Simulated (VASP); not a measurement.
# CaCuC with PBEsol: from relaxation to properties, part 5 of 5

Aim: relax CaCuC, then compute properties on the relaxed cell. The cell is invented: it takes the structure of a Materials Project entry for CaCuSi (space group 187 there), with some of its atoms replaced by other elements, volume scaled by an estimate. It may not be a known or stable phase.

VASP 6.6.1; PBEsol; plane waves and PAW (Cu, Ca_sv, C); invented cell.

Still holding for the runs below: This run has no spin polarisation. Its electron count is odd, so without a moment it is a metal by construction. The k-mesh is coarse for a metal.

So far. Step 17 (Volume scan with PBEsol, volume scale 0.98 (run 2)): The run ends at a pressure of 2.36 GPa.

**18. Volume scan with PBEsol, volume scale 1 (run 2)**

The input, INCAR:

```
SYSTEM = CaCuC
PREC = Accurate
ENCUT = 520
EDIFF = 1E-06
NELM = 100
ISMEAR = -1
SIGMA = 0.05
LREAL = .FALSE.
ALGO = Normal
GGA = PS
NBANDS = 18
LORBIT = 11
LWAVE = .FALSE.
LCHARG = .FALSE.
ISIF = 2
```

The input, POSCAR:

```
CaCuC
1.0
    3.4600546170     -0.0000000767      0.0000000000
   -1.7300269607      2.9964952586      0.0000000000
    0.0000000000      0.0000000000      4.0294331628
Cu Ca C
1 1 1
Direct
    0.6666666700      0.3333333300      0.5000000000
    0.0000000000      0.0000000000      0.0000000000
    0.3333333300      0.6666666700      0.5000000000
```

The input, KPOINTS:

```
Automatic mesh
0
Gamma
7 7 6
0 0 0
```

PAW data sets: Cu, Ca_sv and C (PBE family, release 64).

Run with:

```console
mpirun -np 1 vasp_std
```

The program printed:

```text
[... set-up lines as in an earlier step ...]
 entering main loop
       N       E                     dE             d eps       ncg     rms          rms(c)
[... 15 cycles as in an earlier step ...]
   1 F= -.15161920E+02 E0= -.15156398E+02  d E =-.110448E-01
```

Wall time 12 s (1 MPI rank of Intel Xeon 6975P-C (Granite Rapids), shared host); peak memory 0.17 GiB.

From OUTCAR (step 18):

```text
[... 6 parts as in an earlier step ...]

[... 1 further part left out ...]
[key lines of the parts left out:]
E-fermi :   5.4778
```

The pressure falls from 2.36 to -0.08 GPa, so it vanishes between these two volumes.

**19. Volume scan with PBEsol, volume scale 1.02 (run 2)**

INCAR is that of step 18.

The input, POSCAR:

```
CaCuC
1.0
    3.4829695538     -0.0000000772      0.0000000000
   -1.7414844268      3.0163401764      0.0000000000
    0.0000000000      0.0000000000      4.0561189283
Cu Ca C
1 1 1
Direct
    0.6666666700      0.3333333300      0.5000000000
    0.0000000000      0.0000000000      0.0000000000
    0.3333333300      0.6666666700      0.5000000000
```

KPOINTS is that of step 18.

Run with:

```console
mpirun -np 1 vasp_std
```

The program printed:

```text
[... set-up lines as in an earlier step ...]
 entering main loop
       N       E                     dE             d eps       ncg     rms          rms(c)
[... 15 cycles as in an earlier step ...]
   1 F= -.15156929E+02 E0= -.15151142E+02  d E =-.115739E-01
```

The job ended after 12 s (1 MPI rank; peak memory 0.18 GiB).

OUTCAR, selected parts (step 19):

```text
[... 6 parts as in an earlier step ...]

[... 1 further part left out ...]
[key lines of the parts left out:]
E-fermi :   5.3105
```

The pressure falls from -0.08 to -2.14 GPa.

The run ends at a pressure of -2.14 GPa.

**20. Volume scan with PBEsol, volume scale 1.04 (run 2)**

INCAR is that of step 19.

The input, POSCAR:

```
CaCuC
1.0
    3.5055868729     -0.0000000777      0.0000000000
   -1.7527930841      3.0359273498      0.0000000000
    0.0000000000      0.0000000000      4.0824581010
Cu Ca C
1 1 1
Direct
    0.6666666700      0.3333333300      0.5000000000
    0.0000000000      0.0000000000      0.0000000000
    0.3333333300      0.6666666700      0.5000000000
```

KPOINTS is that of step 19.

Run with:

```console
mpirun -np 1 vasp_std
```

The program printed:

```text
[... set-up lines as in an earlier step ...]
 entering main loop
       N       E                     dE             d eps       ncg     rms          rms(c)
[... 15 cycles as in an earlier step ...]
   1 F= -.15141387E+02 E0= -.15135340E+02  d E =-.120949E-01
```

Wall time 12 s (1 MPI rank); peak memory 0.18 GiB.

From OUTCAR (step 20):

```text
[... 6 parts as in an earlier step ...]

[... 1 further part left out ...]
[key lines of the parts left out:]
E-fermi :   5.1491
```

The pressure falls from -2.14 to -4.06 GPa.

The run ends at a pressure of -4.06 GPa.

**21. Volume scan with PBEsol, volume scale 1.06 (run 2)**

INCAR is that of step 20.

The input, POSCAR:

```
CaCuC
1.0
    3.5279160538     -0.0000000782      0.0000000000
   -1.7639576723      3.0552649880      0.0000000000
    0.0000000000      0.0000000000      4.1084617199
Cu Ca C
1 1 1
Direct
    0.6666666700      0.3333333300      0.5000000000
    0.0000000000      0.0000000000      0.0000000000
    0.3333333300      0.6666666700      0.5000000000
```

KPOINTS is that of step 20.

Run with:

```console
mpirun -np 1 vasp_std
```

The program printed:

```text
[... set-up lines as in an earlier step ...]
 entering main loop
       N       E                     dE             d eps       ncg     rms          rms(c)
[... 15 cycles as in an earlier step ...]
   1 F= -.15116421E+02 E0= -.15110126E+02  d E =-.125899E-01
```

Wall time 12 s (1 MPI rank); peak memory 0.18 GiB.

Parts of OUTCAR (step 21):

```text
[... 6 parts as in an earlier step ...]

[... 1 further part left out ...]
[key lines of the parts left out:]
E-fermi :   4.9929
```

The pressure falls from -4.06 to -5.78 GPa.

The run ends at a pressure of -5.78 GPa.

**22. Comparing the runs**

Times are for 1 MPI rank of Intel Xeon 6975P-C (Granite Rapids), shared host. The runs compared:

```csv
no.,volume scale,energy above the lowest point (meV/atom),pressure (GPa),time,memory (GiB)
1,0.94,20.06,8.033,12 s,0.17
2,0.94,20.06,8.033,12 s,0.17
3,0.96,8.68,5.068,12 s,0.17
4,0.96,8.68,5.068,12 s,0.17
5,0.98,2.16,2.359,12 s,0.17
6,0.98,2.16,2.359,12 s,0.17
7,1,0,-0.08385,12 s,0.18
8,1,0,-0.08385,12 s,0.17
9,1.02,1.75,-2.139,12 s,0.17
10,1.02,1.75,-2.139,12 s,0.18
11,1.04,7.02,-4.059,12 s,0.18
12,1.04,7.02,-4.059,12 s,0.18
13,1.06,15.42,-5.782,12 s,0.18
14,1.06,15.42,-5.782,12 s,0.18
```

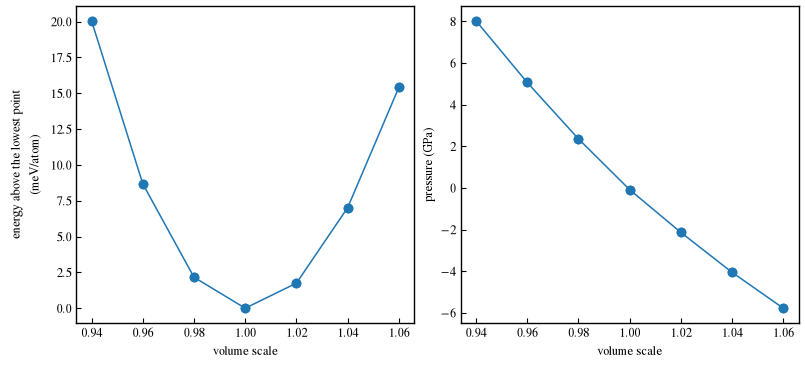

The series as plots.

**23. Fit for PBEsol**

This step: Birch-Murnaghan fit, PBEsol; plane waves and PAW; invented cell (VASP 6.6.1).

This step runs nothing: it gathers the runs above.

Energy above the fitted minimum against volume:

```csv
volume (Å³/atom),energy above the fitted minimum (eV/atom)
13.090,0.0201
13.369,0.00868
13.647,0.00216
13.926,1.9e-6
14.204,0.00175
14.483,0.00702
14.761,0.0154
```

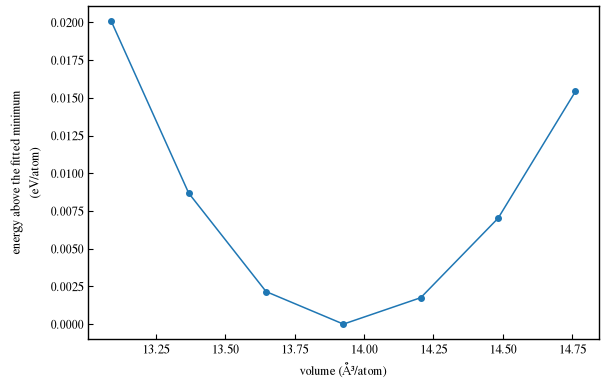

Energy above the fitted minimum, plotted against volume.

The fitted volume lies +0.07 % from the relaxed one.

**24. Band structure (PBEsol), changed input**

This step: PBEsol; plane waves and PAW (Cu, Ca_sv, C); invented cell (VASP 6.6.1).

Levels along the symmetry lines show where the bands peak and cross; KPOINTS_OPT computes them in the converged potential. Some settings are moved from the usual, to see what they do.

Changes to INCAR since step 21:

```diff
@@ -10,3 +10,3 @@
 GGA = PS
-NBANDS = 18
+NBANDS = 25
 LORBIT = 11
@@ -14,2 +14,2 @@
 LCHARG = .FALSE.
-ISIF = 2
+NELECT = 24.98
```

The input, POSCAR:

```
CaCuC
1.0
    3.4600546170     -0.0000000767      0.0000000000
   -1.7300269607      2.9964952586      0.0000000000
    0.0000000000      0.0000000000      4.0294331628
Cu Ca C
1 1 1
Direct
    0.6666666700      0.3333333300      0.5000000000
    0.0000000000      0.0000000000      0.0000000000
    0.3333333300      0.6666666700      0.5000000000
```

KPOINTS is that of step 21.

The input, KPOINTS_OPT:

```
Line mode
16
Line-mode
Reciprocal
  0.00000000   0.00000000   0.00000000 GAMMA
  0.50000000   0.00000000   0.00000000 M

  0.50000000   0.00000000   0.00000000 M
  0.33333333   0.33333333   0.00000000 K

  0.33333333   0.33333333   0.00000000 K
  0.00000000   0.00000000   0.00000000 GAMMA

  0.00000000   0.00000000   0.00000000 GAMMA
  0.00000000   0.00000000   0.50000000 A

  0.00000000   0.00000000   0.50000000 A
  0.50000000   0.00000000   0.50000000 L

  0.50000000   0.00000000   0.50000000 L
  0.33333333   0.33333333   0.50000000 H

  0.33333333   0.33333333   0.50000000 H
  0.00000000   0.00000000   0.50000000 A

  0.50000000   0.00000000   0.50000000 L
  0.50000000   0.00000000   0.00000000 M

  0.33333333   0.33333333   0.00000000 K
  0.33333333   0.33333333   0.50000000 H
```

Run with:

```console
mpirun -np 1 vasp_std
```

The program printed:

```text
[... set-up lines as in an earlier step ...]
 entering main loop
       N       E                     dE             d eps       ncg     rms          rms(c)
DAV:   1     0.184038440587E+03    0.18404E+03   -0.11365E+04  1648   0.127E+03
DAV:   2    -0.700160394486E+01   -0.19104E+03   -0.17887E+03  1676   0.300E+02
DAV:   3    -0.195796839498E+02   -0.12578E+02   -0.11949E+02  1899   0.775E+01
DAV:   4    -0.201735599087E+02   -0.59388E+00   -0.58996E+00  2278   0.147E+01
DAV:   5    -0.201872911681E+02   -0.13731E-01   -0.13729E-01  2015   0.222E+00BRMIX: very serious problems
 the old and the new charge density differ
 old charge density:    25.00000 new   24.98000
    0.208E+01
DAV:   6    -0.254283930295E+02   -0.52411E+01   -0.13898E+02  2086   0.193E+02    0.175E+01
DAV:   7    -0.159686030849E+02    0.94598E+01   -0.18233E+01  1880   0.754E+01    0.588E+00
DAV:   8    -0.152741839400E+02    0.69442E+00   -0.29766E+00  2201   0.335E+01    0.161E+00
DAV:   9    -0.153116934341E+02   -0.37509E-01   -0.49818E-01  2431   0.124E+01    0.148E+00
DAV:  10    -0.152704858513E+02    0.41208E-01   -0.11453E-01  2084   0.761E+00    0.138E-01
DAV:  11    -0.152712699104E+02   -0.78406E-03   -0.11539E-02  2511   0.725E-01    0.870E-02
DAV:  12    -0.152713301455E+02   -0.60235E-04   -0.37872E-04  2554   0.241E-01    0.729E-02
DAV:  13    -0.152712563748E+02    0.73771E-04   -0.35375E-04  2139   0.363E-01    0.957E-03
DAV:  14    -0.152712561929E+02    0.18187E-06   -0.16798E-05  2080   0.304E-02    0.715E-03
DAV:  15    -0.152712550852E+02    0.11077E-05   -0.41334E-06  1764   0.379E-02    0.111E-03
DAV:  16    -0.152712550999E+02   -0.14689E-07   -0.33736E-07   882   0.375E-03
   1 F= -.15271255E+02 E0= -.15266229E+02  d E =-.100532E-01
 Start KPOINTS_OPT (optional k-point list driver)
k-point batch [1-32\144]
       N       E                     dE             ncg
DAV:   1     0.179013597021E+04   -0.19291E+05     1664
DAV:   2    -0.411127458839E+04   -0.59014E+04     1698
DAV:   3    -0.450088683388E+04   -0.38961E+03     1931
DAV:   4    -0.451721375653E+04   -0.16327E+02     2245
DAV:   5    -0.451753441522E+04   -0.32066E+00     2022
DAV:   6    -0.451754890326E+04   -0.14488E-01     2232
DAV:   7    -0.451754904044E+04   -0.13718E-03     2088
DAV:   8    -0.451754904272E+04   -0.22783E-05     1487
DAV:   9    -0.451754904280E+04   -0.84964E-07     1135
[...]
k-point batch [129-144\144]
       N       E                     dE             ncg
DAV:   1     0.159217151421E+05   -0.15083E+05      824
DAV:   2     0.129581414772E+05   -0.29636E+04      883
DAV:   3     0.127621630710E+05   -0.19598E+03      908
DAV:   4     0.127545679001E+05   -0.75952E+01     1151
DAV:   5     0.127543793326E+05   -0.18857E+00     1000
DAV:   6     0.127543710029E+05   -0.83298E-02     1113
DAV:   7     0.127543709548E+05   -0.48103E-04      999
DAV:   8     0.127543709539E+05   -0.83900E-06      686
```

Wall time 46 s (1 MPI rank); peak memory 0.21 GiB.

Parts of OUTCAR (step 24):

```text
NELECT = 24.98

 ion  position               nearest neighbor table
   1  0.667  0.333  0.500-   3 2.00   3 2.00   3 2.00   2 2.84   2 2.84   2 2.84   2 2.84   2 2.84
                             2 2.84
   2  0.000  0.000  0.000-   1 2.84   1 2.84   1 2.84   1 2.84   1 2.84   1 2.84
   3  0.333  0.667  0.500-   1 2.00   1 2.00   1 2.00

 E-fermi :   5.4557

 k-point     1 :       0.0000    0.0000    0.0000
  band No.  band energies     occupation
    ...
      7       0.6192      2.00000
      8       1.3142      2.00000
      9       2.0198      2.00000
     10       2.0198      2.00000
     11       4.0845      2.00000
     12       6.6564      0.00000
     13       6.7882      0.00000
     14       6.7882      0.00000
     15       8.8739      0.00000
     16      10.2717      0.00000
    ...

  Total       -0.2052158     -0.2052158     -0.1041402     -0.0000000     -0.0000000      0.0000000
  in kB       -7.8701099     -7.8701100     -3.9938206     -0.0000007     -0.0000000      0.0000000
  external PRESSURE =      -6.5780135 kB  Pullay stress =       0.0000000 kB

 POSITION                                       TOTAL-FORCE (eV/Angst)
 -----------------------------------------------------------------------------------
      1.73003      0.99883      2.01472         0.000000      0.000000      0.000000
      0.00000      0.00000      0.00000        -0.000000     -0.000000      0.000000
      0.00000      1.99766      2.01472        -0.000000      0.000000      0.000000
 -----------------------------------------------------------------------------------
    total drift:                               -0.000003      0.000002      0.000000

  FREE ENERGIE OF THE ION-ELECTRON SYSTEM (eV)
  ---------------------------------------------------
  free  energy   TOTEN  =       -15.2712550999 eV

  energy  without entropy=      -15.2612019137  energy(sigma->0) =      -15.26622851

[... 7 parts as in an earlier step ...]

[... 9 further parts left out ...]
```

The run converged; its settings lie outside those of the reference runs, so its numbers are set aside.

Settings moved from the usual: NELECT = 24.98.

NELECT differs from the neutral count, so the cell is charged against a uniform background: another system, not a numerical setting.

**25. What came out**

```
relaxed volume                            : 13.93 Å³/atom
relaxed conventional cell a, b, c         : 3.460, 3.460, 4.029 Å; angles 90.0, 90.0, 120.0°
space group after relaxing, within 0.02 Å : P-6m2 (No. 187)
band gap                                  : none, a metal
DOS at the Fermi level                    : 1.19 states/eV/cell
bulk modulus from the fit                 : 112 GPa
volume from the fit                       : 13.9 Å³/atom
```

In words: With PBEsol, CaCuC relaxes to 13.93 Å³/atom in space group P-6m2 (held by the symmetry of the run), comes out as a metal and has a bulk modulus of 112 GPa at fixed shape and positions, an upper bound. Band structure (PBEsol): Of the bands kept, 2 cross the Fermi level on this path. The k-sampling is coarse for a metal, so the Fermi level, pressures and the shape of the cell carry errors. With an odd electron count and no spin the cell is a metal by construction. No search among competing phases was made. All values are for a static lattice at zero temperature.

[Lines on the potential files, build, host, timing and source positions are cut from VASP's logs without a mark.]

[Logs are printed without paths, hosts, clocks, repeated set-up lines and the standing remarks that a program may print on its own settings, such as how far it seeks lower states.]

[Hosts, paths, dates, database ids (printed as entryN), source tags and the programs' standing remarks are cut or masked in the printed files.]

[A measured line is paired with the nearest computed mode of its activity, which favours agreement.]

[In band tables of VASP the shares of atoms and orbitals are scaled to a sum of 1 inside the atoms' spheres.]
